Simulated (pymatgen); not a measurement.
# Two forms of CsClO₄ told apart by their powder lines

CsClO₄ is shown here in two structures: tetragonal P4₂/nmc with a = 5.260 Å and c = 7.286 Å, and orthorhombic Pnma with a = 9.821 Å, b = 5.968 Å and c = 7.833 Å; both cells were computed by DFT. Both patterns are computed, not measured: kinematic X-ray intensities for Fe Kα radiation (1.9373 Å) from 5° to 45°, with the atoms at rest and neutral spherical atoms. Lines under 1 % of the strongest are left out.

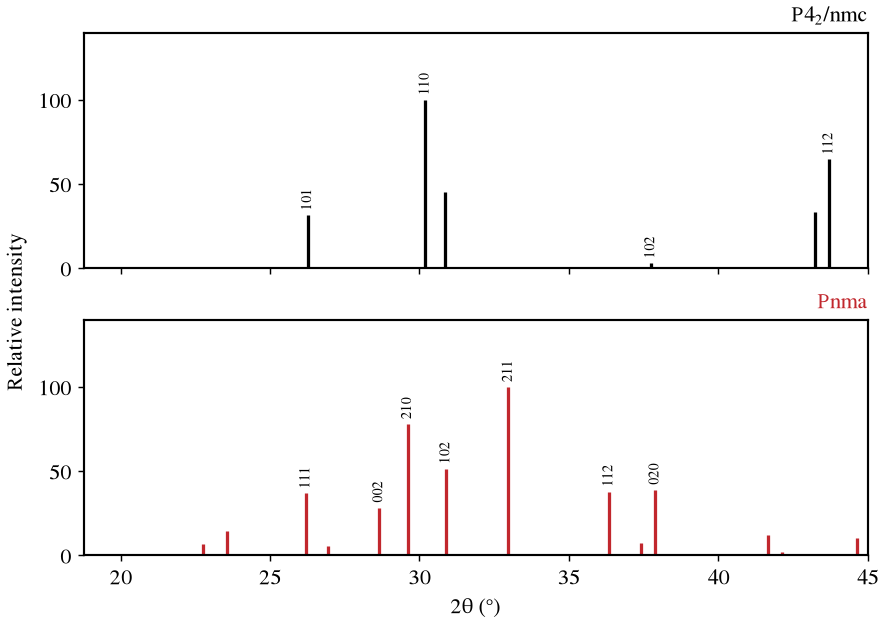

A line at 43.70° (65 %) points to P4₂/nmc: Pnma has none within 0.6° of it. A line at 32.98° (100 %) points to Pnma: P4₂/nmc has none within 0.6° of it. The P4₂/nmc form takes 16.8 Å³ an atom, the Pnma form 19.1 Å³. The simulation doesn't tell which of the two is stable.

Wall times of the underlying runs (pymatgen, X-ray powder pattern, CsClO4): 2 runs, 1.5 to 1.6 s each, on 1 thread of Arm Neoverse V1, shared host.
